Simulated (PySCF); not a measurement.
**CsNa (NaCs) at wB97X/def2-TZVPPD (core potential)**

What is the energy change on altering one bond length of CsNa (NaCs) at wB97X/def2-TZVPPD (core potential)? Input form: a Python script.

The results are computed with PySCF 2.14.0.

5 further runs of the same task are left out: 5 set aside as unsound or not needed.

## Step 1: The structure to begin with

CsNa has 2 atoms, charge 0, and is taken as a singlet. SMILES: `[Na][Cs]`. Geometry: relaxed at PBE0-D4/def2-TZVP.

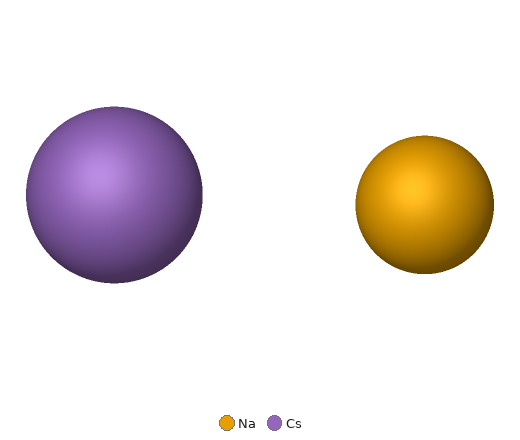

The structure, seen from a chosen angle (sodium amber, caesium purple).

## Step 2: The energy at wB97X/def2-TZVPPD (core potential)

The input, run.py:

```python
# NaCs
from pyscf import gto, dft

mol = gto.M(
    atom=[
    ('Na', (0.000000, 0.000000, -0.259290)),
    ('Cs', (-0.000000, -0.000000, 3.645610)),
],
    ecp={'Cs': 'def2-svp'},
    verbose=3,
    max_memory=1860,
    spin=0,
    basis='def2-tzvppd',
)

myscf = dft.RKS(mol, xc='wb97x')
myscf.conv_tol = 1e-10
myscf.grids.level = 5
myscf.kernel()
if not myscf.converged:
    myscf = myscf.newton().run(myscf.mo_coeff, myscf.mo_occ)

e_final = myscf.e_tot
print('E = %.10f Eh' % e_final)
```

Command:

```
$ OMP_NUM_THREADS=1 python run.py
```

What it wrote:

```text
converged SCF energy = -182.424158222617
E = -182.4241582226 Eh
```

Run time: 6 s. Hardware: 1 thread of Arm Neoverse V2, shared host; peak memory 0.34 GiB.

## Step 3: The distorted shape

The input, job.py:

```python
from pyscf import gto, dft

molecule = gto.Mole()
molecule.atom = [
    ('Na', (0.000000, 0.000000, -2.211790)),
    ('Cs', (-0.000000, -0.000000, 3.645610)),
]
molecule.verbose = 4
molecule.spin = 0
molecule.basis = 'def2-tzvppd'
molecule.max_memory = 1860
molecule.ecp = {'Cs': 'def2-svp'}
molecule.build()

myscf = dft.RKS(molecule, xc='wb97x')
myscf.grids.level = 5
myscf.conv_tol = 1e-10
myscf.kernel()
if not myscf.converged:
    myscf = myscf.newton().run(myscf.mo_coeff, myscf.mo_occ)

etot = myscf.e_tot
print('E(%s) = %.9f' % ('WB97X', etot))
```

Command:

```
$ OMP_NUM_THREADS=1 python job.py
```

What it wrote:

```text
PySCF version 2.14.0

[INPUT] num. atoms = 2
[INPUT] num. electrons = 20
[INPUT] charge = 0
[INPUT] spin (= nelec alpha-beta = 2S) = 0
[INPUT] symmetry False subgroup None
[INPUT] Mole.unit = angstrom
[INPUT] Symbol           X                Y                Z      unit          X                Y                Z       unit  Magmom
[INPUT]  1 Na     0.000000000000   0.000000000000  -2.211790000000 AA    0.000000000000   0.000000000000  -4.179677345052 Bohr   0.0
[INPUT]  2 Cs     0.000000000000   0.000000000000   3.645610000000 AA    0.000000000000   0.000000000000   6.889204456976 Bohr   0.0

nuclear repulsion = 8.94399287757025
number of shells = 26
number of NR pGTOs = 106
number of NR cGTOs = 74
basis = def2-tzvppd
ecp = {'Cs': 'def2-svp'}

******** <class 'pyscf.dft.rks.RKS'> ********
method = RKS
initial guess = minao
damping factor = 0
level_shift factor = 0
DIIS = <class 'pyscf.scf.diis.CDIIS'>
diis_start_cycle = 1
diis_space = 8
diis_damp = 0
SCF conv_tol = 1e-10
SCF conv_tol_grad = None
SCF max_cycles = 50
direct_scf = True
direct_scf_tol = 1e-13
XC library pyscf.dft.libxc version 7.0.0
    S. Lehtola, C. Steigemann, M. J.T. Oliveira, and M. A.L. Marques.,  SoftwareX 7, 1–5 (2018)
XC functionals = wb97x
radial grids:
    Treutler-Ahlrichs [JCP 102, 346 (1995); DOI:10.1063/1.469408] (M4) radial grids

becke partition: Becke, JCP 88, 2547 (1988); DOI:10.1063/1.454033
pruning grids: <function nwchem_prune>
grids dens level: 5
symmetrized grids: False
atomic radii adjust function: <function treutler_atomic_radii_adjust>
small_rho_cutoff = 0
Set gradient conv threshold to 1e-05
Initial guess from minao.
tot grids = 91056
init E= -179.001015439075
  HOMO = -0.196558106717656  LUMO = -0.140277258976692  gap/eV = 1.53148
cycle= 1 E= -182.33279594539  delta_E= -3.33  |g|= 0.317  |ddm|=  2.5
  HOMO = -0.125884450262816  LUMO = -0.0477869319162458  gap/eV = 2.12514
cycle= 2 E= -182.396141300448  delta_E= -0.0633  |g|= 0.105  |ddm|= 2.07
  HOMO = -0.133193670830824  LUMO = -0.0308965914871742  gap/eV = 2.78365
cycle= 3 E= -182.399832091889  delta_E= -0.00369  |g|= 0.0306  |ddm|= 0.237
  HOMO = -0.136063708747244  LUMO = -0.0291411179840573  gap/eV = 2.90951
cycle= 4 E= -182.400368641839  delta_E= -0.000537  |g|= 0.00932  |ddm|= 0.122
  HOMO = -0.135668916053639  LUMO = -0.0277719846015678  gap/eV = 2.93603
cycle= 5 E= -182.400590786135  delta_E= -0.000222  |g|= 0.00416  |ddm|= 0.101
  HOMO = -0.134859060890548  LUMO = -0.0266542129919785  gap/eV = 2.94440
cycle= 6 E= -182.400678871999  delta_E= -8.81e-05  |g|= 0.00113  |ddm|= 0.0885
  HOMO = -0.134576842782721  LUMO = -0.026137093156315  gap/eV = 2.95080
cycle= 7 E= -182.400686570143  delta_E= -7.7e-06  |g|= 0.000499  |ddm|= 0.0227
  HOMO = -0.134449392035819  LUMO = -0.0259361471402073  gap/eV = 2.95280
cycle= 8 E= -182.400687443822  delta_E= -8.74e-07  |g|= 0.000151  |ddm|= 0.00651
  HOMO = -0.134409103444003  LUMO = -0.0258459391604191  gap/eV = 2.95415
cycle= 9 E= -182.400687587388  delta_E= -1.44e-07  |g|= 4.41e-05  |ddm|= 0.00232
  HOMO = -0.134402271480806  LUMO = -0.0258213791847837  gap/eV = 2.95464
cycle= 10 E= -182.400687597519  delta_E= -1.01e-08  |g|= 9.46e-06  |ddm|= 0.000886
  HOMO = -0.134403828227864  LUMO = -0.0258213749413976  gap/eV = 2.95468
cycle= 11 E= -182.400687597796  delta_E= -2.77e-10  |g|= 2.47e-06  |ddm|= 0.000134
  HOMO = -0.134404277631049  LUMO = -0.025821840074471  gap/eV = 2.95468
cycle= 12 E= -182.400687597815  delta_E= -1.97e-11  |g|= 8.12e-07  |ddm|= 2.72e-05
  HOMO = -0.1344043649366  LUMO = -0.0258219461741298  gap/eV = 2.95468
Extra cycle  E= -182.400687597818  delta_E= -2.39e-12  |g|= 4.04e-07  |ddm|= 9.3e-06
converged SCF energy = -182.400687597818
E(WB97X) = -182.400687598
```

Run time: 5.7 s. Hardware: 1 thread of Arm Neoverse V2, shared host; peak memory 0.34 GiB.

## Step 4: Outcome

Level: wB97X/def2-TZVPPD (core potential).

| quantity | value |
| --- | --- |
| first shape: total energy | -182.42416 Eh |
| first shape: dipole moment | 5.53 D |
| first shape: HOMO energy | -4.20 eV |
| first shape: LUMO energy | -0.19 eV |
| first shape: HOMO–LUMO gap | 4.01 eV |
| distorted shape: total energy | -182.40069 Eh |
| distorted shape: dipole moment | 8.18 D |
| distorted shape: HOMO energy | -3.66 eV |
| distorted shape: LUMO energy | -0.70 eV |
| distorted shape: HOMO–LUMO gap | 2.95 eV |
| energy change with the Na1–Cs2 bond stretched from 3.905 to 5.857 Å | 0.639 eV |

In words: With the Na1–Cs2 bond stretched from 3.905 to 5.857 Å the energy rises by 0.64 eV (14.7 kcal/mol). The first shape isn't relaxed at this level, so the change isn't measured from a minimum. A restricted reference can't describe the breaking bond well at this length.
